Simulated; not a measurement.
# HfS2 (layers cut from the bulk crystal): the gap up the ladder of methods

Aim: the gap of HfS2 (layers cut from the bulk crystal) at several levels of theory on one structure, with the time that each takes.

Method: density functionals, hybrids and G0W0, plane waves, PAW.

## 1. The starting structure

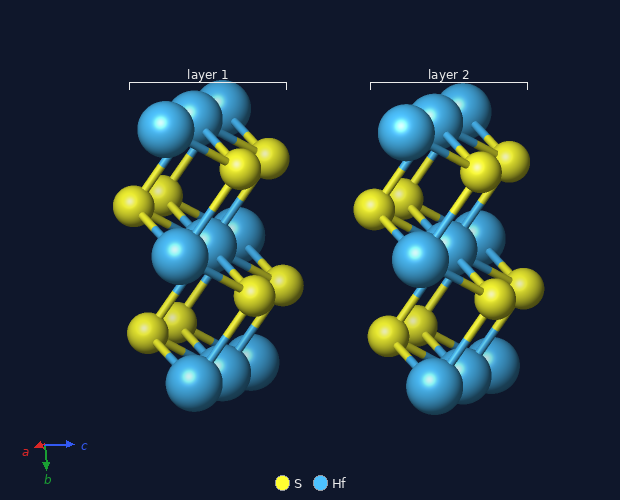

The starting structure, seen from the side, with the c axis across the page (sulfur yellow, hafnium blue). 2×2×1 cells are drawn. Some periodic images of atoms are drawn too.

The cell holds 6 atoms: 4 S and 2 Hf. Cell: a = 3.616 Å, b = 3.616 Å, c = 40.600 Å, α = 90.0°, β = 90.0°, γ = 120.0°. It derives from HfS2. Regions: layer 1, 3 atoms (2 S and 1 Hf); layer 2, 3 atoms (2 S and 1 Hf). Vacuum lies along c.

Structure file:

```cif
data_structure
_symmetry_space_group_name_H-M 'P 1'
_symmetry_Int_Tables_number 1
_cell_length_a 3.6161
_cell_length_b 3.6161
_cell_length_c 40.6000
_cell_angle_alpha 90.000
_cell_angle_beta 90.000
_cell_angle_gamma 120.000
_cell_volume 459.75
loop_
_atom_site_label
_atom_site_type_symbol
_atom_site_fract_x
_atom_site_fract_y
_atom_site_fract_z
_atom_site_occupancy
S1 S 0.33333 0.66667 0.39289 1
Hf2 Hf 0.00000 0.00000 0.42874 1
S3 S 0.66667 0.33333 0.46452 1
S4 S 0.33333 0.66667 0.53548 1
Hf5 Hf 0.00000 0.00000 0.57126 1
S6 S 0.66667 0.33333 0.60711 1
```

The structure was relaxed with PBE-D3(BJ). At the settings of the band run the largest force is still 0.08 eV/Å. The runs that relaxed it are not among those shown. Spin-orbit coupling is left out unless a step names it. The Coulomb interaction is cut off across the vacuum.

The logs state that the PAW files were generated under PBE.

## 2. PBE on the 6×6×1 mesh

Levels along a band path and on the mesh show where this functional puts the band edges.

This step: DFT, PBE, plane waves, PAW; PAW set soft_1.

File input.yaml:

```yaml
crystal:
  lattice:
    - [3.6160526248, 0.0, 0.0]
    - [-1.8080263124, 3.1315934345, 0.0]
    - [0.0, 0.0, 40.6]
  atoms:
    - { symbol: S, position: [0.3333333333, 0.6666666667, 0.3928857554] }
    - { symbol: Hf, position: [0.0, 0.0, 0.4287355543] }
    - { symbol: S, position: [0.6666666667, 0.3333333333, 0.4645152902] }
    - { symbol: S, position: [0.3333333333, 0.6666666667, 0.5354847098] }
    - { symbol: Hf, position: [0.0, 0.0, 0.5712644457] }
    - { symbol: S, position: [0.6666666667, 0.3333333333, 0.6071142446] }
  periodic: [true, true, false]
kpoints:
  mp_grid: { grid: [6, 6, 1] }
  band_path:
    path:
      - [0, 0, 0]
      - [0.5, 0, 0]
      - [0.3333333333333, 0.3333333333333, 0]
      - [0, 0, 0]
    npoints: 10
hamiltonian:
  xc: pbe
  pseudopotentials: { kind: paw, paw: { folder: soft_1 } }
scf:
  occupations: { method: fermi_dirac, width: 0.02 }
  n_extra_bands: 6
output:
  eigenvalues: true
  forces: true
  stress: true
  write_density: true
  write_potential: true
  elf: true
  volumetric_format: npy
```

The run is started by

```console
dft run input.yaml --threads 4 --pin off --max-ram 17510MiB --backend cpu --events-out ev --progress --plain --runs-dir out
```

Numbers of over 12 decimals in the logs are rounded to 6 here.

Output:

```text
scf.n_extra_bands = 6 over 38 filled bands (N_el = 76.0): the run solves 44 bands
Engine: dft, aarch64-unknown-linux-gnu
Pseudopotentials: kind: paw
Pseudopotential: S, paw, valence charge 6, recommended cutoff 420 eV (normal), soft_1/S.paw
Pseudopotential: Hf, paw, valence charge 26, recommended cutoff 420 eV (normal), soft_1/Hf.paw
Functional definition: PBE
  parameter kappa = 0.804
  parameter beta = 0.066725
  exchange = pbe_x(kappa = kappa, mu = beta*pi^2/3)
  correlation = pbe_c(beta = beta)
Crystal: 6 atoms, lattice volume = 459.755 Å³
Basis set: ecut = 420 eV, 8871 PW (Γ), exchange–correlation on 50×50×576 points (8 copies of the dense FFT grid, shifted against one another)
Bands: 44, of which v1, the nominal top of the filled ones, is band 38 counted from 1 (37 counted from 0)
Symmetry: 12 space group operations
Space group: P-3m1 (ITA 164), of the structure as read, at distance tolerance 7.7e-5 Å
k-points: 7 of 36
Non-local potential: S, projectors of the file, l = 0: 2, l = 1: 2, l = 2: 1
Non-local potential: Hf, projectors of the file, l = 0: 3, l = 1: 2, l = 2: 2, l = 3: 3
PAW form: soft (Blöchl's): semilocal exchange-correlation on the pseudo side does not see the compensation charge
PAW one-centre angular grid: S, 110 points (default); XC on 64 Gauss nodes
PAW one-centre angular grid: Hf, 590 points (default); XC on 64 Gauss nodes
Initial density: superposition of atomic densities (neutral atoms: chi_scale 0, normalization atom)
Initial wavefunctions: pseudopotential atomic-orbital guess
Functional: x = pbe(κ = 0.804, μ = 0.219515), c = pbe(β = 0.066725)
SCF iter   1: F=—  HF=-35063.767118 eV  |F-HF|=—  |Δ(HF+E_count)|=         —  Δρ=2.86e-2  dr2=6.00e0  ethr=3.10e-3  ⟨swp⟩=17.4  Hψ=2157  notcnv=0
preconditioner: auto → Resta (q_TF=auto, 2.021 Å⁻¹)  ε∞=2.5  [insulator: Δε(μ)=2.099 eV  Ē_g=10.994 eV  σ=0.020 eV  W_gap=1.00  n_scr=44 (ndim 8)  ℏωp=13.4 eV  f_vac=0.699  D(μ)=0.00/eV (n_scr^D=0)  ε∞_Penn≈2.5  vacuum switching on, ρ_ref=8.8e-3 e/Å³]
SCF iter   2: F=—  HF=-35062.118927 eV  |F-HF|=—  |Δ(HF+E_count)|=    1.65e0  Δρ=1.11e-2  dr2=6.37e-1  ethr=3.10e-3  ⟨swp⟩=4.6  Hψ=789  notcnv=0  defer=14
SCF iter   3: F=—  HF=-35062.012977 eV  |F-HF|=—  |Δ(HF+E_count)|=   1.06e-1  Δρ=5.61e-3  dr2=1.24e-1  ethr=8.39e-4  ⟨swp⟩=3.3  Hψ=692  notcnv=0  defer=14
SCF iter   4: F=—  HF=-35062.009510 eV  |F-HF|=—  |Δ(HF+E_count)|=   3.47e-3  Δρ=2.33e-3  dr2=1.55e-2  ethr=1.63e-4  ⟨swp⟩=3.9  Hψ=734  notcnv=0  defer=14
SCF iter   5: F=—  HF=-35062.012664 eV  |F-HF|=—  |Δ(HF+E_count)|=   3.15e-3  Δρ=4.53e-4  dr2=3.66e-3  ethr=2.04e-5  ⟨swp⟩=2.6  Hψ=668  notcnv=0  defer=14
SCF iter   6: F=—  HF=-35062.012268 eV  |F-HF|=—  |Δ(HF+E_count)|=   3.96e-4  Δρ=2.32e-4  dr2=1.38e-3  ethr=4.82e-6  ⟨swp⟩=3.1  Hψ=678  notcnv=0  defer=14
SCF iter   7: F=—  HF=-35062.012125 eV  |F-HF|=—  |Δ(HF+E_count)|=   1.42e-4  Δρ=1.01e-4  dr2=4.05e-5  ethr=1.81e-6  ⟨swp⟩=2.7  Hψ=504  notcnv=0  defer=14
SCF iter   8: F=—  HF=-35062.012392 eV  |F-HF|=—  |Δ(HF+E_count)|=   2.67e-4  Δρ=3.40e-5  dr2=6.15e-6  ethr=5.33e-8  ⟨swp⟩=3.1  Hψ=712  notcnv=0  defer=14
SCF iter   9: F=—  HF=-35062.012395 eV  |F-HF|=—  |Δ(HF+E_count)|=   2.98e-6  Δρ=1.08e-5  dr2=3.89e-7  ethr=8.09e-9  ⟨swp⟩=2.9  Hψ=701  notcnv=0  defer=14
SCF iter  10: F=-35062.012396 eV  HF=-35062.012395 eV  |F-HF|=2.30e-8  |Δ(HF+E_count)|=   1.24e-7  Δρ=2.12e-6  dr2=2.30e-8  ethr=1.32e-10  ⟨swp⟩=28.9  Hψ=3957  notcnv=0
SCF 1 converged in 10 iterations: F = -35062.012396 eV  dr2 = 2.30e-8
[...]
NSCF: frozen V_eff on 31 k-points
SCF converged after 10 iterations
Free energy (F): -35062.012396 eV
Harris-Foulkes:  -35062.012395 eV  (|F-HF|=2.30e-8)
Internal energy: -35062.012396 eV  (E = F + TS)
E sigma→0 (E₀):  -35062.012396 eV
Fermi energy:    -5.755267 eV
--- Per-component energies (eV) ---
  E_band       = -1580.659800
  E_kinetic    = 1232.901029
  E_local      = -324787.383610  (includes V_loc(G=0)·N_el)
  E_nonlocal   = 260.162459
  E_hartree    = 161355.441751
  E_xc         = -888.015182
  E_vxc        = -839.397780  (∫ρ·V_xc dr)
  E_paw        = -17829.691048  (= ΣΔE_a)
  E_vpaw       = -157.813836  (= ΣTr[D̂ρ^β])
  E_aug_tail   = 0.000163  (compensation charges beyond the density's cutoff)
  E_ewald      = 145594.572042
  E_smearing   = -0.000000  (= −TS)
  E_closure    = -0.000000  (closes the sum)
  Σ components = -35062.012396   (vs F -35062.012396, Δ=0.00e0)
--- Forces (eV/Å), atoms counted from 1 ---
  atom   1  S     -0.00000000    -0.00000000    -0.08333624
  atom   2  Hf    -0.00000000    -0.00000000    -0.07488455
  atom   3  S     -0.00000000     0.00000000    -0.03111808
  atom   4  S     -0.00000000    -0.00000000     0.03111808
  atom   5  Hf     0.00000000     0.00000000     0.07488455
  atom   6  S     -0.00000000     0.00000000     0.08333624
  max |Σ_I F_I| component: 3.70e-17 eV/Å
--- 2D stress c σ (N/m, compression-positive) ---
        2.575749      -0.000000       0.000000
       -0.000000       2.575749       0.000000
        0.000000       0.000000       0.000000
  P = ½ c Tr σ = 2.5757 N/m
--- Band table (eV; the first three rows and the last of 7) ---
  k-point 0: bands = [... 34 lower, -6.4044, -6.4044, -6.3194, -6.3194, -4.3097, -4.3097, -4.2826, -4.2826, ... 2 higher]
  k-point 1: bands = [... 34 lower, -7.0810, -7.0070, -6.8921, -6.5520, -4.4488, -4.4263, -3.5240, -3.5132, ... 2 higher]
  k-point 2: bands = [... 34 lower, -7.5056, -7.4729, -7.3360, -7.0444, -4.9876, -4.9197, -2.6240, -2.5718, ... 2 higher]
  k-point 6: bands = [... 34 lower, -8.3464, -8.1529, -8.1529, -8.0220, -3.5890, -3.4805, -2.8498, -2.8498, ... 2 higher]
```

Elapsed: 6.3 s, on 4 threads of Arm Neoverse V2, shared host; peak memory 0.91 GiB; 24 s of CPU time.

This step gave:

```
filled bands                    : 38
gap                             : 1.136 eV
valence top at                  : Γ
conduction bottom at            : M
least direct gap                : 2.001 eV
cell height                     : 40.6 Å
thickness between outer atoms   : 8.698 Å
ionisation potential (top face) : 6.319 eV
electron affinity (top face)    : 5.183 eV
```

Over mesh and path the gap is 1.136 eV, from k = Γ to k = (0.500, 0.000, 0.000). The least direct gap found is 2.001 eV, at k = (0.250, 0.000, 0.000).

## 3. PBE+SOC on the 6×6×1 mesh

This run has two-component orbitals with spin-orbit coupling.

This step: DFT, PBE with spin-orbit coupling, plane waves, PAW; PAW set soft_1.

Changes to input.yaml since step 2:

```diff
@@ -17,13 +17,16 @@
     path:
-      - [0, 0, 0]
-      - [0.5, 0, 0]
-      - [0.3333333333333, 0.3333333333333, 0]
-      - [0, 0, 0]
-    npoints: 10
+      - [0.0, 0.0, 0.0]
+      - [0.5, 0.0, 0.0]
+      - [0.3333333333, 0.3333333333, 0.0]
+      - [0.25, 0.0, 0.0]
+    npoints: 1
 hamiltonian:
   xc: pbe
-  pseudopotentials: { kind: paw, paw: { folder: soft_1 } }
+  pseudopotentials: { kind: paw_fr, paw: { folder: soft_1 } }
 scf:
   occupations: { method: fermi_dirac, width: 0.02 }
-  n_extra_bands: 6
+  n_extra_bands: 12
+magnetization:
+  noncollinear: true
+  spin_orbit: true
 output:
@@ -32,5 +35 @@
   stress: true
-  write_density: true
-  write_potential: true
-  elf: true
-  volumetric_format: npy
```

Output:

```text
[...]
non-collinear run that drives no moment, with spin-orbit: no starting moment large enough to seed its density (crystal.atoms[].spin), no starting occupations that ask for one, no magnetisation constraint and no magnetic field, so the semilocal B_xc is pinned to zero
Crystal: 6 atoms, lattice volume = 459.755 Å³
Basis set: ecut = 420 eV, 8871 PW (Γ), exchange–correlation on 50×50×576 points (8 copies of the dense FFT grid, shifted against one another)
Bands: 88, of which v1, the nominal top of the filled ones, is band 76 counted from 1 (75 counted from 0)
Symmetry: 12 space group operations + 12 with time reversal
[...]
k-points: 7 of 36
Projection manifold: j_resolved (fully-relativistic pseudo-atomic orbitals)
[...]
atom   2  Hf    -0.00000000    -0.00000000    -0.07467825
  atom   3  S      0.00000000     0.00000000    -0.04366415
  atom   4  S     -0.00000000    -0.00000000     0.04366415
  atom   5  Hf     0.00000000     0.00000000     0.07467825
  atom   6  S      0.00000000     0.00000000     0.07070851
  max |Σ_I F_I| component: 0.00e0 eV/Å
--- 2D stress c σ (N/m, compression-positive) ---
        2.385231      -0.000000       0.000000
       -0.000000       2.385231       0.000000
        0.000000       0.000000       0.000000
  P = ½ c Tr σ = 2.3852 N/m
--- Band table (eV; the first three rows and the last of 7) ---
  k-point 0: bands = [... 72 lower, -6.3379, -6.3379, -6.2506, -6.2506, -4.3233, -4.3233, -4.3103, -4.3103, ... 8 higher]
  k-point 1: bands = [... 72 lower, -6.8906, -6.8906, -6.5417, -6.5417, -4.4458, -4.4458, -4.4242, -4.4242, ... 8 higher]
  k-point 2: bands = [... 72 lower, -7.3514, -7.3514, -7.0217, -7.0217, -4.9809, -4.9809, -4.9135, -4.9135, ... 8 higher]
  k-point 6: bands = [... 72 lower, -8.1477, -8.1477, -8.0009, -8.0009, -3.5915, -3.5915, -3.4886, -3.4886, ... 8 higher]
[key lines of the parts left out:]
SCF converged after 11 iterations
Magnetization: |M| = 0.0000 μB,  M = (+0.0000, +0.0000, +0.0000) μB
Free energy (F): -35099.322167 eV
Fermi energy:    -5.724759 eV
```

Wall time 31 s (4 threads); peak memory 2.5 GiB; 2 min of CPU time.

Numbers from this step:

```yaml
gap: 1.074 eV
valence_top_at: Γ
conduction_bottom_at: M
least_direct_gap: 1.927 eV
cell_height: 40.6 Å
thickness_between_outer_atoms: 8.698 Å
ionisation_potential_top_face: 6.251 eV
electron_affinity_top_face: 5.177 eV
```

Over mesh and listed points the gap is 1.074 eV, from k = Γ to k = (0.500, 0.000, 0.000). The least direct gap found is 1.927 eV, at k = Γ. PBE+SOC against PBE: 1.074 − 1.136 = −0.062 eV, with the same mesh, set of files (read in its fully relativistic form for the spin-orbit run) and cutoff, and both edges at the same k points. The spin-orbit run sees mesh and listed points alone, so its gap is an upper bound: the coupling can move an edge off these points, and the change over the zone, its sign included where it is small, is not known.

## 4. HSE06 on the 6×6×1 mesh

HSE06 mixes in a quarter of exact exchange at short range.

This step: DFT, HSE06, plane waves, PAW; PAW set soft_1.

Changes to input.yaml since step 3:

```diff
@@ -23,13 +23,8 @@
 hamiltonian:
-  xc: pbe
-  pseudopotentials: { kind: paw_fr, paw: { folder: soft_1 } }
+  xc: hse06
+  pseudopotentials: { kind: paw, paw: { folder: soft_1 } }
 scf:
-  occupations: { method: fermi_dirac, width: 0.02 }
-  n_extra_bands: 12
-magnetization:
-  noncollinear: true
-  spin_orbit: true
+  occupations: { method: fixed }
+  n_extra_bands: 6
 output:
   eigenvalues: true
-  forces: true
-  stress: true
```

Output:

```text
[...]
davidson cushion auto → on  (no smearing: the cushion is to keep the highest requested band from converging to the state above it; pin scf.eigensolver.cushion to override)
Crystal: 6 atoms, lattice volume = 459.755 Å³
Basis set: ecut = 420 eV, 8871 PW (Γ)
Bands: 44, of which v1, the nominal top of the filled ones, is band 38 counted from 1 (37 counted from 0)
Symmetry: 12 space group operations
[...]
k-points: 7 of 36
[...]
k-point 0: bands = [... 34 lower, -7.0553, -7.0553, -6.9648, -6.9648, -3.9994, -3.9994, -3.9692, -3.9692, ... 2 higher]
  k-point 1: bands = [... 34 lower, -7.7921, -7.6834, -7.5579, -7.2116, -4.1784, -4.1466, -3.1615, -3.1451, ... 2 higher]
  k-point 2: bands = [... 34 lower, -8.2611, -8.2415, -8.0921, -7.7637, -4.7700, -4.7091, -2.1450, -2.0835, ... 2 higher]
  k-point 6: bands = [... 34 lower, -9.2092, -8.9899, -8.9899, -8.8992, -3.2190, -3.0826, -2.4177, -2.4177, ... 2 higher]
  the weakly bound empty levels are not read free of the cell's end (exact_exchange)
[key lines of the parts left out:]
Free energy (F): -35065.308377 eV
Fermi energy:    -6.964819 eV
```

Elapsed: 2 min, on 4 threads; peak memory 7.3 GiB; 7.6 min of CPU time.

This step gave:

* gap: 1.969 eV
* valence top at: Γ
* conduction bottom at: M
* least direct gap: 2.932 eV
* ionisation potential (top face): 6.965 eV
* electron affinity (top face): 4.996 eV
* exact-exchange fraction: 0.25

Over mesh and listed points the gap is 1.969 eV, from k = Γ to k = (0.500, 0.000, 0.000). The least direct gap found is 2.932 eV, at k = (0.250, 0.000, 0.000). HSE06 against PBE: 1.969 − 1.136 = +0.833 eV, with the same mesh, files and cutoff, and both edges at the same k points.

(Part 1 of 2 ends here.)

[Paths, hosts, dates, memory and timing lines, banners, echoed tables and standing remarks are left out of the program output.]

[Logs are printed without paths, hosts, clocks, repeated set-up lines and the standing remarks that a program may print on its own settings, such as how far it seeks lower states.]

[Runs of the session that timed out or met a known fault of the program may be left out.]

[Cells called generated may have been cut or substituted from an entry of the Crystallography Open Database or the Materials Project.]

[Hosts, paths, dates, database ids (printed as entryN), source tags and the programs' standing remarks are cut or masked in the printed files.]
